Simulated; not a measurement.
# Thermal expansion of RbBr

RbBr in the cubic space group Fm3̄m, a = 6.925 Å. Computed with r²SCAN phonons in the quasi-harmonic approximation.

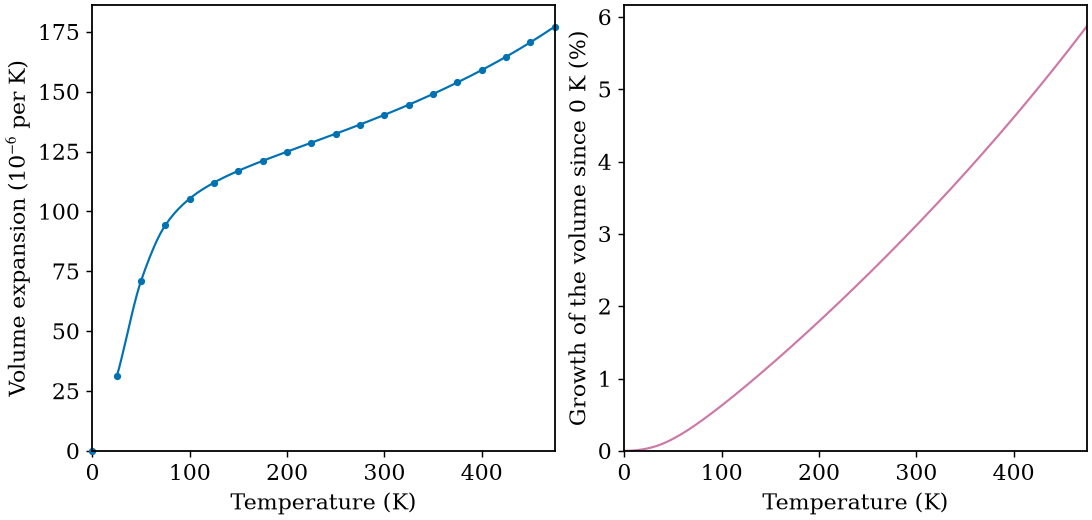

At 300 K the volume grows by 140.3 × 10⁻⁶ per kelvin, which is 46.8 × 10⁻⁶ for a length. From 0 to 475 K the volume grows by 5.87 % in all. The quasi-harmonic approximation behind this lets the phonons depend on the volume and on nothing else, which fails near melting.

Wall times in the study that this comes from, which may hold more runs than are used here (unnamed code, r2SCAN, RbBr, 2 atoms), all on 4 threads of Arm Neoverse N1, shared host:

| run | k-mesh | cutoff | q-mesh | wall time |
| --- | --- | --- | --- | --- |
| SCF | 4×4×4 | 500 eV | – | 1.5 s |
| cell relaxation | 6×6×6 | 500 eV | – | 7.4 s |
| cell relaxation | 8×8×8 | 500 eV | – | 7.8 s |
| DFPT phonons and thermal expansion | 8×8×8 | 580 eV | 2×2×2 | 45 min |
